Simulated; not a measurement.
## Al15PtP16: geometry relaxation (part 1 of 4)

The run: geometry relaxation of Al15PtP16 (slab, 32 atoms in the cell). Method and program: DFT PBEsol, scalar-relativistic, plane waves, PAW, spin-polarised.

The structure derives from a Materials Project entry. The input holds or restrains some coordinates. Forces given for the steps count only the free coordinates. It belongs to a series of runs on one base structure; here: Pt in place of Al, atoms relaxed.

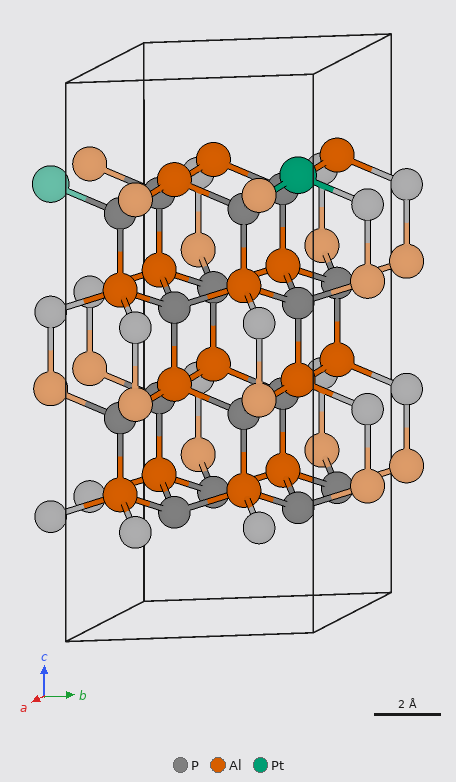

Fig. 1: The input geometry (ball-and-stick view of the cell of the calculation, with the vacuum cut short, seen slightly off an axis; neighbours outside the cell are drawn fainter). An atom can appear more than once, as a periodic image.

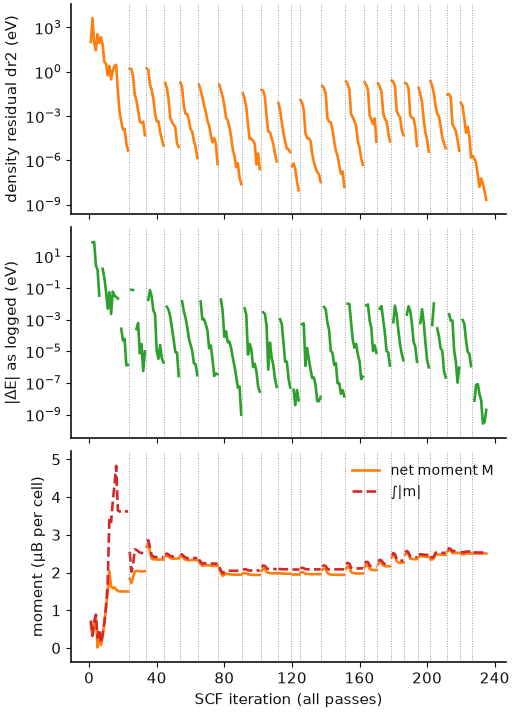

Fig. 2: Convergence of the self-consistent field: density residual dr2, size of the energy change and magnetic moment against the SCF iteration. The dotted lines part the SCF passes of the relaxation: geometry steps, rejected trials and re-solves on a re-selected basis. The 23 passes take 5 to 23 iterations each, 235 in all. The net moment goes from 0.7 to 2.5 μB per cell, with excursions between 0.0 and 2.8 on the way.

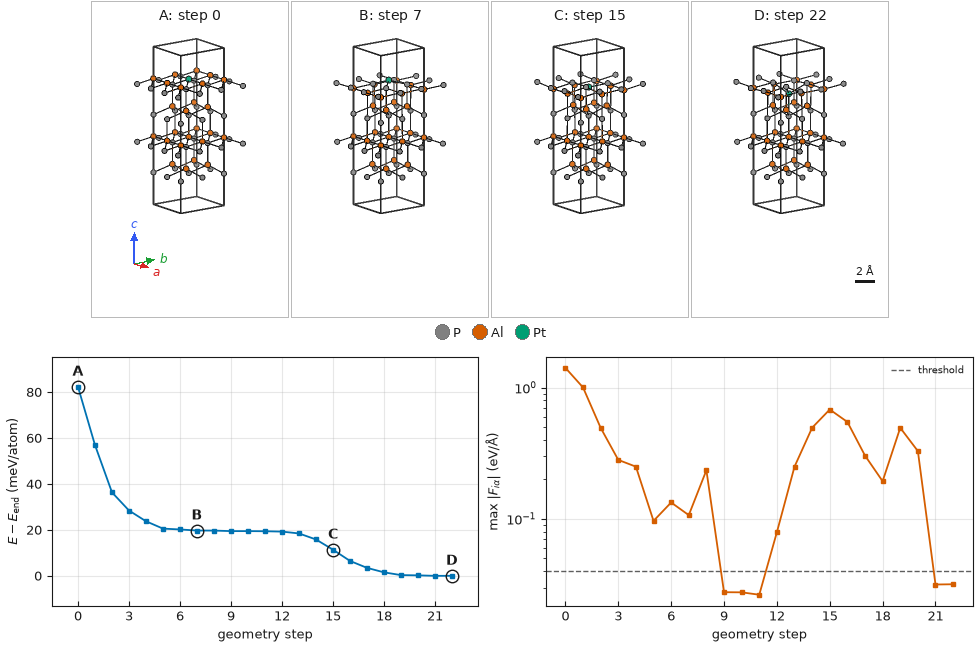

Fig. 3: Frames of the restrained relaxation (ball-and-stick view of the cell of the calculation, with the vacuum cut short (origin shifted), with bonded neighbours outside it, seen slightly off an axis) above the curves, on which the letters mark them (the first geometry is step 0 here and step 1 in the log).

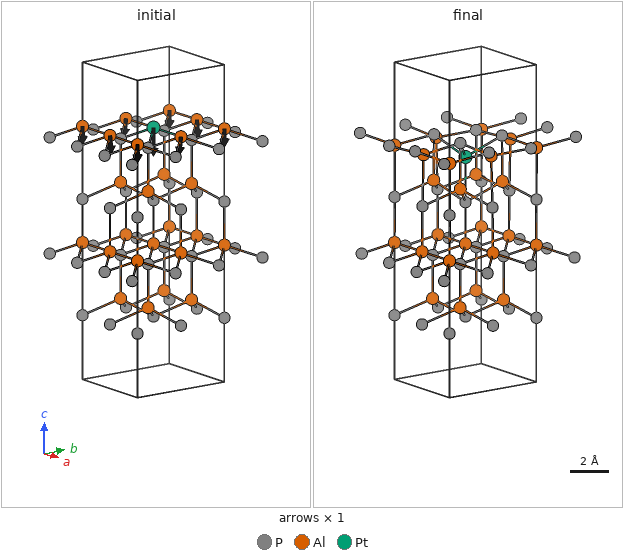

Fig. 4: Before (left) and after (right) the restrained relaxation, at one scale (ball-and-stick view of the cell of the calculation, with the vacuum cut short (origin shifted), with bonded neighbours outside it, seen slightly off an axis). The black arrows give the displacements, at true length. After 22 geometry steps the energy has fallen by 82.3 meV per atom. The largest force component goes from 1.4 to 0.032 eV/Å. The largest move is that of Pt32, 1.60 Å. By element the largest moves are Pt 1.60 Å, Al 1.05 Å, P 0.26 Å. The lattice vectors keep their values. Among the contacts that change: P20–Pt32 3.964 → 2.464 Å, P17–Al29 3.964 → 2.819 Å, Al22–P26 2.377 → 2.504 Å, Al13–P17 2.377 → 2.484 Å. New bonds form: P20–Pt32 (3.96 → 2.46 Å). Among the angles that change: Al24–P28–Pt32 109.6° → 64.2°, Al24–P28–Al30 109.6° → 77.3°, Al21–P25–Al29 109.6° → 82.9°. (Atoms are counted from 1 in the order of the input.)

The input that produced these results follows, with the program's output.

Input file:
```yaml
crystal:
  lattice:
    - [7.72696558, 0.0, 0.0]
    - [-3.86348278, 6.69174848, 0.0]
    - [0.0, 0.0, 28.3057204221]
  atoms:
    - { symbol: P, position: [0.166666665, 0.33333333, 0.3179569312] }
    - { symbol: P, position: [0.166666665, 0.83333333, 0.3179569312] }
    - { symbol: P, position: [0.666666665, 0.33333333, 0.3179569312] }
    - { symbol: P, position: [0.666666665, 0.83333333, 0.3179569312] }
    - { symbol: Al, position: [0.333333335, 0.16666667, 0.345992101] }
    - { symbol: Al, position: [0.333333335, 0.66666667, 0.345992101] }
    - { symbol: Al, position: [0.833333335, 0.16666667, 0.345992101] }
    - { symbol: Al, position: [0.833333335, 0.66666667, 0.345992101] }
    - { symbol: P, position: [0.333333335, 0.16666667, 0.4299739205] }
    - { symbol: P, position: [0.333333335, 0.66666667, 0.4299739205] }
    - { symbol: P, position: [0.833333335, 0.16666667, 0.4299739205] }
    - { symbol: P, position: [0.833333335, 0.66666667, 0.4299739205] }
    - { symbol: Al, position: [0.166666665, 0.33333333, 0.4580090903] }
    - { symbol: Al, position: [0.166666665, 0.83333333, 0.4580090903] }
    - { symbol: Al, position: [0.666666665, 0.33333333, 0.4580090903] }
    - { symbol: Al, position: [0.666666665, 0.83333333, 0.4580090903] }
    - { symbol: P, position: [0.166666665, 0.33333333, 0.5419909097] }
    - { symbol: P, position: [0.166666665, 0.83333333, 0.5419909097] }
    - { symbol: P, position: [0.666666665, 0.33333333, 0.5419909097] }
    - { symbol: P, position: [0.666666665, 0.83333333, 0.5419909097] }
    - { symbol: Al, position: [0.333333335, 0.16666667, 0.5700260795] }
    - { symbol: Al, position: [0.333333335, 0.66666667, 0.5700260795] }
    - { symbol: Al, position: [0.833333335, 0.16666667, 0.5700260795] }
    - { symbol: Al, position: [0.833333335, 0.66666667, 0.5700260795] }
    - { symbol: P, position: [0.333333335, 0.16666667, 0.654007899] }
    - { symbol: P, position: [0.333333335, 0.66666667, 0.654007899] }
    - { symbol: P, position: [0.833333335, 0.16666667, 0.654007899] }
    - { symbol: P, position: [0.833333335, 0.66666667, 0.654007899] }
    - { symbol: Al, position: [0.166666665, 0.33333333, 0.6820430688] }
    - { symbol: Al, position: [0.166666665, 0.83333333, 0.6820430688] }
    - { symbol: Al, position: [0.666666665, 0.33333333, 0.6820430688] }
    - { symbol: Pt, position: [0.666666665, 0.83333333, 0.6820430688], spin: 1.0 }
basis:
  ecutwfc: 420.0
  fft_grid_basis: typed
kpoints:
  mp_grid: { grid: [6, 6, 1] }
hamiltonian:
  xc: pbesol
  pseudopotentials: { kind: paw }
scf:
  occupations: { method: gaussian, width: 0.05 }
output:
  forces: true
  eigenvalues: true
  populations: true
efield:
  axis: 3
  dipole_correction: true
  ramp_width: 0.04
magnetization:
  spin_polarized: true
relax:
  adjacent_minimum: "off"
  f_tol: 0.04
  max_steps: 40
  constraints: [{ sites: [0, 1, 2, 3, 4, 5, 6, 7, 8, 9, 10, 11, 12, 13, 14, 15] }]
```

Launched with:
```bash
dft run input.yaml --threads 4 --pin off --max-ram 8847MiB --backend cpu --events-out ev --progress --plain --runs-dir out
```

What the program printed:
```
Engine: dft, x86_64-unknown-linux-gnu
Pseudopotentials: kind: paw
Pseudopotential: P, paw, valence charge 5, recommended cutoff 420 eV (normal), P.paw
Pseudopotential: Al, paw, valence charge 3, recommended cutoff 420 eV (normal), Al.paw
Pseudopotential: Pt, paw, valence charge 18, recommended cutoff 420 eV (normal), Pt.paw
Functional definition: PBEsol
  exchange = pbesol_x
  correlation = pbesol_c
Crystal: 32 atoms, lattice volume = 1463.601 Å³
Basis set: ecut = 420 eV, 28517 PW (Γ), exchange–correlation on 108×108×384 points (8 copies of the dense FFT grid, shifted against one another)
Bands: 104, of which v1, the nominal top of the filled ones, is band 72 counted from 1 (71 counted from 0)
Symmetry: 6 space group operations
k-points: 7 of 36 (time reversal used)
Non-local potential: P, projectors of the file, l = 0: 2, l = 1: 2, l = 2: 2
Non-local potential: Al, projectors of the file, l = 0: 2, l = 1: 2, l = 2: 1
Non-local potential: Pt, projectors of the file, l = 0: 3, l = 1: 2, l = 2: 2, l = 3: 1
PAW form: soft (Blöchl's): semilocal exchange-correlation on the pseudo side does not see the compensation charge
PAW frozen core: P, regenerated for the run's functional, and the local potential with it (the file was generated under x = pbe(κ = 0.804, μ = 0.2195149727645171), c = pbe(β = 0.06672455060314922))
PAW frozen core: Al, regenerated for the run's functional, and the local potential with it (the file was generated under x = pbe(κ = 0.804, μ = 0.2195149727645171), c = pbe(β = 0.06672455060314922))
PAW frozen core: Pt, regenerated for the run's functional, and the local potential with it (the file was generated under x = pbe(κ = 0.804, μ = 0.2195149727645171), c = pbe(β = 0.06672455060314922))
PAW one-centre angular grid: P, 110 points (default); XC on 64 Gauss nodes
PAW one-centre angular grid: Al, 110 points (default); XC on 64 Gauss nodes
PAW one-centre angular grid: Pt, 590 points (default); XC on 64 Gauss nodes
Initial density: superposition of atomic densities (neutral atoms: chi_scale 0, normalization atom)
Starting moments: Σ|m| = 1 μB on 1 of 32 sites
Initial wavefunctions: pseudopotential atomic-orbital guess
Functional: x = pbesol(κ = 0.804, μ = 0.12345679012345678), c = pbesol(β = 0.046)
```

Timing: the PBEsol relaxation behind this (32 atoms in its input) needed 21 min (wall time) on 4 threads of Intel Xeon Platinum 8488C (Sapphire Rapids), with a peak memory of 4.3 GiB. The host was shared, so the time is rough. The program was a development build.
